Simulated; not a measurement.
## Electronic structure of Ti$_{6}$C (slab) in real space

```cif
data_structure
_symmetry_space_group_name_H-M 'P 1'
_symmetry_Int_Tables_number 1
_cell_length_a 2.8641
_cell_length_b 4.5354
_cell_length_c 22.6230
_cell_angle_alpha 90.000
_cell_angle_beta 90.000
_cell_angle_gamma 90.000
_cell_volume 293.87
loop_
_atom_site_label
_atom_site_type_symbol
_atom_site_fract_x
_atom_site_fract_y
_atom_site_fract_z
_atom_site_occupancy
Ti1 Ti 0.00000 0.75000 0.17681 1
Ti2 Ti 0.50000 0.25000 0.21336 1
Ti3 Ti 0.50000 0.75000 0.28645 1
Ti4 Ti 0.00000 0.25000 0.32196 1
Ti5 Ti 0.00000 0.75000 0.39160 1
Ti6 Ti 0.50000 0.25000 0.42536 1
C1 C 0.00000 0.75000 0.57610 1
```

A point of a scan over the structure, not its minimum; not relaxed (largest force 0.6 eV/Å); the SCF solution may not be the lowest one; PAW files of the earlier set (soft_1); spin-polarised.

Computed with DFT LDA, scalar-relativistic, plane waves, PAW.

Core electrons are frozen (PAW), and the valence fields are smoothed inside the atomic spheres.

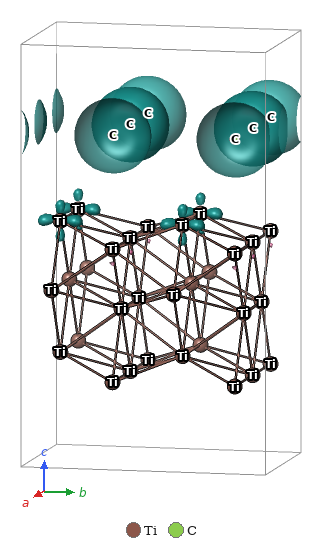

Figure 1. Isosurfaces of the magnetisation density (up minus down) at +0.03 (teal) and −0.03 e/Å³ (pink), seen slightly off an axis. Sticks mark near contacts.

Where is the spin, and how is it ordered?

The spin density sits on C: +1.3 μB in one cell of 7 atoms: a single local moment. The cell of the calculation (7 atoms) carries 1.6 μB of net spin moment.

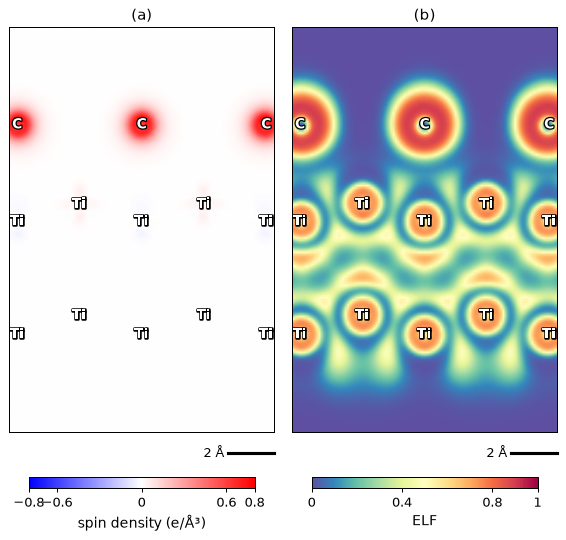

Figure 2. (a) spin density (up minus down); (b) electron localisation function on the (11̄0) plane of the calculation cell, a cut from vacuum to vacuum.

Read the bonding off the picture.

The section cuts through Ti and C sites.
Ti–Ti (2.79 Å): the ELF is about 0.25 at the midpoint; no localised pair shows between them.
The features right at Ti lie inside the PAW spheres, where the map follows smoothed inner orbitals and isn't to be read closely.

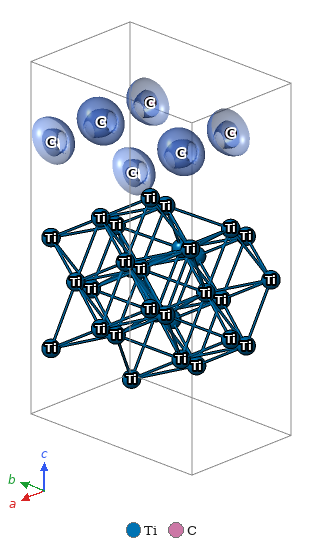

Figure 3. Isosurface of the ELF at 0.85 (blue), seen at an oblique angle. Only the valence region is drawn (cores and ρ < 0.01 e/Å³ removed). Sticks mark near contacts.

Describe the localisation domains.

At this value the surface marks out one region wrapped around C (its valence shell), counted in one cell of 7 atoms. Counts are for one cell; the picture repeats the cell along the surface. Profiles from the grid: Ti–Ti (2.74 Å): the ELF is about 0.25 at the midpoint: no localised pair shows between them. C–C (2.86 Å): the ELF peaks at about 0.85 in the valence shell of C, 0.8 Å from its nucleus, and drops to about 0.25 between the two atoms.

Run time: a run of the LDA single point behind this (7 atoms in its input) took 3.9 min of wall time on one thread of Arm Neoverse V2, with a peak memory of 0.67 GiB. The command was `dft run input.yaml --threads 1 --pin off --max-ram 3072MiB --backend cpu --events-out ev --progress --plain --runs-dir out`. The host was shared with other jobs. The program was a development build.
